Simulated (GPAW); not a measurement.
# Local fields in the dielectric function of RbH (Fm-3m), part 2 of 2

Aim: the dielectric function of RbH (Fm-3m), with and without local fields.

GPAW 26.7.0; LDA and many-body steps on it, plane waves.

So far. Step 4 (ALDA response): The static value is 2.99. Step 5 (RPA response, local-field cutoff (8×8×8 mesh, 73 bands …): The static value is 3.18.

The database entry behind the starting cell differs from later determinations by our own check (0.1 to 0.3 % short, probably kX units), so it need not match the best structure at ambient conditions.

## (7) RPA response, scissors (8×8×8 mesh, 73 bands, screening to 50 eV, broadening 0.2 eV)

Level of this step: linear response, RPA, on LDA, plane waves, PAW (GPAW).

run.py reads:

```python
import json
import numpy as np
from gpaw.mpi import world
from gpaw.response.df import DielectricFunction

df = DielectricFunction('full.gpw',
    ecut=50,
    nbands=73,
    eta=0.2,
    frequencies={'type': 'nonlinear', 'domega0': 0.05, 'omega2': 10.0},
    intraband=False,
    eshift=1.0,
    txt='df.txt')
res = {'optical': {}, 'eels': []}
for d in 'x':
    y0, y = df.get_dielectric_function(direction=d, xc='RPA', filename=None)
    res['optical'][d] = [y0.real, y0.imag, y.real, y.imag]
res['w'] = df.get_frequencies()
for q_c in []:
    res['eels'].append(df.get_eels_spectrum(q_c=q_c, xc='RPA', filename=None))

if world.rank == 0:
    with open('result.json', 'w') as f:
        json.dump(res, f, default=lambda x: x.tolist())
```

The run is started by

```console
$ mpirun -n 4 gpaw python run.py
```

Numbers of over 12 decimals in the logs are rounded to 6 here.

What it wrote:

```text
Using integrator: PointIntegrator
NonLinearFrequencyDescriptor(from 0.000 to 93.791 eV, 385 points)
Nonperiodic BCs:  [False False False]
Using integrator: PointIntegrator
NonLinearFrequencyDescriptor(from 0.000 to 93.791 eV, 385 points)
Nonperiodic BCs:  [False False False]

Calculating chi0 body with:
    Ground state adapter containing:
    Number of spins: 1
    Number of kpoints: 512
    Number of irreducible kpoints: 29
    Number of completely occupied states: 5
    Number of partially occupied states: 5
    Occupied states memory: 1.192093 M / cpu

[...]
Ground state adapter containing:
    Number of spins: 1
    Number of kpoints: 512
    Number of irreducible kpoints: 29
    Number of completely occupied states: 5
    Number of partially occupied states: 5
    Occupied states memory: 1.192093 M / cpu

    Linear response parametrization:
    Number of frequency points: 385
    Planewave cutoff: 50.0
    Number of bands: 73
    Number of planewaves: 59
    Broadening (eta): 0.2
Integrating chi0 head and wings.

Symmetries of q_c:
    Direct symmetries (Uq -> q): 48
    Indirect symmetries (TUq -> q): 0
In total 48 allowed symmetries.

  [... matrices ...]
29 groups of equivalent kpoints. 94.3359375% reduction.

Integral kind: spectral function wings
```

It took 4.7 s on 4 MPI ranks of Arm Neoverse V2, shared host; peak memory 0.95 GiB.

This step gave:

* ε at zero frequency: 2.531
* the same without local fields: 2.856

The static value is 2.53.

## (8) RPA response, tetrahedron integration (8×8×8 mesh, 73 bands, screening to 50 eV, broadening 0.2 eV)

run.py: that of step 7 with these lines changed.

```diff
@@ -11,3 +11,3 @@
     intraband=False,
-    eshift=1.0,
+    integrationmode='tetrahedron integration',
     txt='df.txt')
```

The run is started by

```console
$ mpirun -n 4 gpaw python run.py
```

What it wrote:

```text
Using integrator: TetrahedronIntegrator
NonLinearFrequencyDescriptor(from 0.000 to 93.791 eV, 385 points)
Nonperiodic BCs:  [False False False]
Using integrator: TetrahedronIntegrator
NonLinearFrequencyDescriptor(from 0.000 to 93.791 eV, 385 points)
Nonperiodic BCs:  [False False False]

Calculating chi0 body with:
    Ground state adapter containing:
    Number of spins: 1
    Number of kpoints: 512
    Number of irreducible kpoints: 29
    Number of completely occupied states: 5
    Number of partially occupied states: 5
    Occupied states memory: 1.192093 M / cpu

[...]
Ground state adapter containing:
    Number of spins: 1
    Number of kpoints: 512
    Number of irreducible kpoints: 29
    Number of completely occupied states: 5
    Number of partially occupied states: 5
    Occupied states memory: 1.192093 M / cpu

    Linear response parametrization:
    Number of frequency points: 385
    Planewave cutoff: 50.0
    Number of bands: 73
    Number of planewaves: 59
    Broadening (eta): 0.2
Integrating chi0 head and wings.

Symmetries of q_c:
    Direct symmetries (Uq -> q): 48
    Indirect symmetries (TUq -> q): 0
In total 48 allowed symmetries.

  [... matrices ...]
29 groups of equivalent kpoints. 94.3359375% reduction.
```

Wall time 5.9 s (4 MPI ranks); peak memory 1 GiB; 23 s of CPU time.

Numbers from this step:

- ε at zero frequency: 2.759
- the same without local fields: 3.156

The static value is 2.76.

The ε₂ has structure finer than the step of the table below, so its rows give means over 2 eV, whole bins alone (the curve runs from 0 to 39.8 eV). Peaks (eV: height): xx, no local fields 4.0: 2.85, 7.0: 2.27, 15.0: 1.68, 16.8: 1.88, 20.2: 1.69; xx, local fields 4.2: 2.21, 5.4: 2.11, 7.2: 1.97, 8.6: 1.25, 13.8: 0.851, 23.2: 0.855.

RPA, broadening 0.2 eV. The ε₂ by photon energy; means over each step:

| photon energy (eV) | xx, no local fields | xx, local fields |
| --- | --- | --- |
| 2 | 0.293 | 0.228 |
| 4 | 2.37 | 1.83 |
| 6 | 1.82 | 1.49 |
| 8 | 1.18 | 1.32 |
| 10 | 0.653 | 0.769 |
| 12 | 0.383 | 0.405 |
| 14 | 1.24 | 0.770 |
| 16 | 1.38 | 0.616 |
| 18 | 1.35 | 0.537 |
| 20 | 1.53 | 0.505 |
| 22 | 0.709 | 0.741 |
| 24 | 0.258 | 0.722 |
| 26 | 0.189 | 0.289 |
| 28 | 0.193 | 0.337 |
| 30 | 0.142 | 0.286 |
| 32 | 0.0981 | 0.252 |
| 34 | 0.0711 | 0.230 |
| 36 | 0.0469 | 0.173 |
| 38 | 0.0404 | 0.118 |

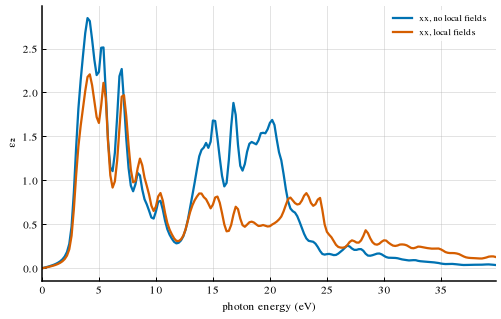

ε₂ against photon energy.

## (9) RPA response, more bands than the file holds (8×8×8 mesh, 219 bands, screening to 30 eV, broadening 0.2 eV)

run.py: that of step 8 with these lines changed.

```diff
@@ -6,4 +6,4 @@
 df = DielectricFunction('full.gpw',
-    ecut=50,
-    nbands=73,
+    ecut=30,
+    nbands=219,
     eta=0.2,
@@ -11,3 +11,2 @@
     intraband=False,
-    integrationmode='tetrahedron integration',
     txt='df.txt')
```

The run is started by

```console
$ mpirun -n 4 gpaw python run.py
```

What it wrote:

```text

--- the script ended with ---
AssertionError: (219, 85)
```

Wall time 12 s (4 MPI ranks); peak memory 0.57 GiB.

The run stopped with an error after 12 s.

The fault put into this input: more bands than the file holds.

## (10) The runs together

Times are wall times on 4 MPI ranks of Arm Neoverse V2, shared host, good to a factor of about two.

| run | ε(0) | without local fields | time |
| --- | --- | --- | --- |
| RPA response | 2.78 | 3.18 | 17 s |
| ALDA response | 2.99 | 3.18 | 6.8 s |
| RPA response, local-field cutoff (8×8×8 mesh, 73 bands, screening to 5 eV, broadening 0.2 eV) | 3.18 | 3.18 | 5.7 s |
| RPA response, fewer bands (8×8×8 mesh, 7 bands, screening to 50 eV, broadening 0.2 eV) | 2.26 | 2.40 | 3.1 s |
| RPA response, scissors (8×8×8 mesh, 73 bands, screening to 50 eV, broadening 0.2 eV) | 2.53 | 2.86 | 4.7 s |
| RPA response, tetrahedron integration (8×8×8 mesh, 73 bands, screening to 50 eV, broadening 0.2 eV) | 2.76 | 3.16 | 5.9 s |

## (11) Outcome

| Item | Value |
| --- | --- |
| RPA response | ε(0) 2.78 |
| ALDA response | ε(0) 2.99 |
| RPA response, local-field cutoff (8×8×8 mesh, 73 bands, screening to 5 eV, broadening 0.2 eV) | ε(0) 3.18 |
| RPA response, fewer bands (8×8×8 mesh, 7 bands, screening to 50 eV, broadening 0.2 eV) | ε(0) 2.26 |
| RPA response, scissors (8×8×8 mesh, 73 bands, screening to 50 eV, broadening 0.2 eV) | ε(0) 2.53 |
| RPA response, tetrahedron integration (8×8×8 mesh, 73 bands, screening to 50 eV, broadening 0.2 eV) | ε(0) 2.76 |

**Reading.** In the optical limit the electronic ε(0) is 2.78, against 3.18 without local fields. ALDA response: ε(0) = 2.99. RPA response, local-field cutoff (8×8×8 mesh, 73 bands, screening to 5 eV, broadening 0.2 eV): ε(0) = 3.18. RPA response, fewer bands (8×8×8 mesh, 7 bands, screening to 50 eV, broadening 0.2 eV): ε(0) = 2.26. RPA response, scissors (8×8×8 mesh, 73 bands, screening to 50 eV, broadening 0.2 eV): ε(0) = 2.53. RPA response, tetrahedron integration (8×8×8 mesh, 73 bands, screening to 50 eV, broadening 0.2 eV): ε(0) = 2.76. ε(0) converges slowly with a Γ-centred mesh, and this one is not shown settled. Unless a shift is named, the levels are those of the density functional, and only a kernel with a long-range part can bind an exciton.

[Paths, hosts, dates, memory and timing lines, banners, echoed tables and standing remarks are left out of the program output.]

[Logs are printed without paths, hosts, clocks, repeated set-up lines and the standing remarks that a program may print on its own settings, such as how far it seeks lower states.]

[Runs of the session that timed out or met a known fault of the program may be left out.]

[Hosts, paths, dates, database ids (printed as entryN), source tags and the programs' standing remarks are cut or masked in the printed files.]
